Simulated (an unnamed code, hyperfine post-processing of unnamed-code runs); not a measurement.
# Reading the 23Na spectrum of NaFeP2O7

Calculated values: DFT, PBEsol+U, plane-wave PAW, default files (PAW set soft_2), collinear spin, scalar-relativistic (unnamed code), contact and point-dipole shifts scaled to 298 K with Θ = 0 K (a pure Curie law); spin-only moments, above the ordering temperature.

```cif
data_structure
_symmetry_space_group_name_H-M 'P 1'
_symmetry_Int_Tables_number 1
_cell_length_a 4.9052
_cell_length_b 8.2568
_cell_length_c 7.1684
_cell_angle_alpha 90.000
_cell_angle_beta 107.108
_cell_angle_gamma 90.000
_cell_volume 277.48
loop_
_atom_site_label
_atom_site_type_symbol
_atom_site_fract_x
_atom_site_fract_y
_atom_site_fract_z
_atom_site_occupancy
Fe1 Fe 0.28164 0.50086 0.76496 1
Fe2 Fe 0.71836 0.00086 0.23504 1
P3 P 0.73394 0.73458 0.61407 1
P4 P 0.26606 0.23458 0.38593 1
P5 P 0.88450 0.30611 0.99606 1
P6 P 0.11550 0.80611 0.00394 1
Na7 Na 0.72489 0.58543 0.23533 1
Na8 Na 0.27511 0.08543 0.76467 1
O9 O 0.06857 0.35302 0.21950 1
O10 O 0.93143 0.85302 0.78050 1
O11 O 0.08710 0.08651 0.40708 1
O12 O 0.91290 0.58651 0.59292 1
O13 O 0.91768 0.81373 0.13278 1
O14 O 0.08232 0.31373 0.86722 1
O15 O 0.76520 0.13587 0.00371 1
O16 O 0.23480 0.63587 0.99629 1
O17 O 0.65686 0.43812 0.95275 1
O18 O 0.34314 0.93812 0.04725 1
O19 O 0.66001 0.83631 0.42811 1
O20 O 0.33999 0.33631 0.57189 1
O21 O 0.52831 0.18927 0.32552 1
O22 O 0.47169 0.68927 0.67448 1
```

23Na MAS at 11.7 T (131.8 MHz), 20 kHz, 298 K; contact and dipolar shift alone, no orbital or quadrupolar part; lines under 1.5 % of the strongest are left out. NMR lines, with heights relative to the strongest:

| position (ppm) | intensity |
| --- | --- |
| -332.0 | 3.3 |
| -180.3 | 9.4 |
| -28.6 | 21 |
| 123.1 | 36 |
| 274.7 | 42 |
| 426.4 | 32 |
| 578.1 | 35 |
| 729.8 | 45 |
| 881.5 | 41 |
| 1033.2 | 69 |
| 1184.9 | 100 |
| 1336.6 | 89 |
| 1488.3 | 39 |
| 1640.0 | 13 |
| 1791.7 | 3.5 |

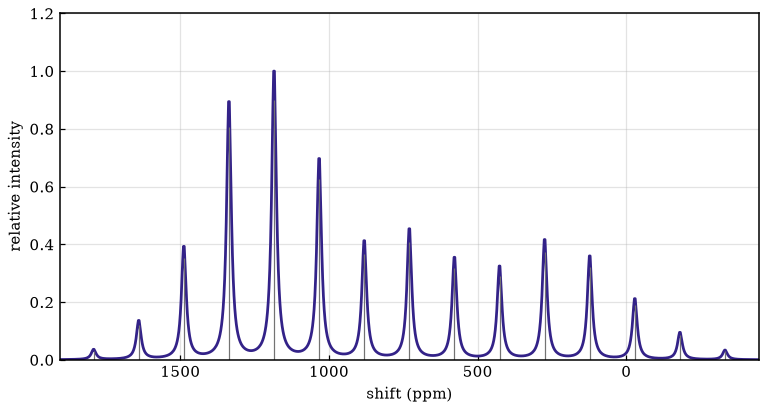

The NMR spectrum, broadened with Lorentzians of width 19 ppm; bars mark the lines.

**Question.** Which lines are isotropic ones rather than spinning sidebands, and which Na atoms give them?

Sidebands are spaced by 152 ppm (the spinning rate over the resonance of 131.8 MHz). An isotropic line need not be the tallest: it is the area-weighted centre of its own family of sidebands, and the one that stays put when the rate is changed. Isotropic shifts: 882 ppm for atom 7 and the 1 atom equivalent to it (3 Fe through links of 96 to 102° (3), 109° (1) and 130° (1)), reduced anisotropy -1068 ppm.

Measured cost: 97 s on 4 threads of Arm Neoverse V1, shared host (unnamed code, SCF and fields at the nuclei, PBEsol+U, spin-polarised, NaFeP2O7, 22 atoms, k-mesh 5×3×4, cutoff 420 eV).

[Logs are printed without paths, hosts, clocks, repeated set-up lines and the standing remarks that a program may print on its own settings, such as how far it seeks lower states.]

[Hosts, paths, dates, database ids (printed as entryN), source tags and the programs' standing remarks are cut or masked in the printed files.]
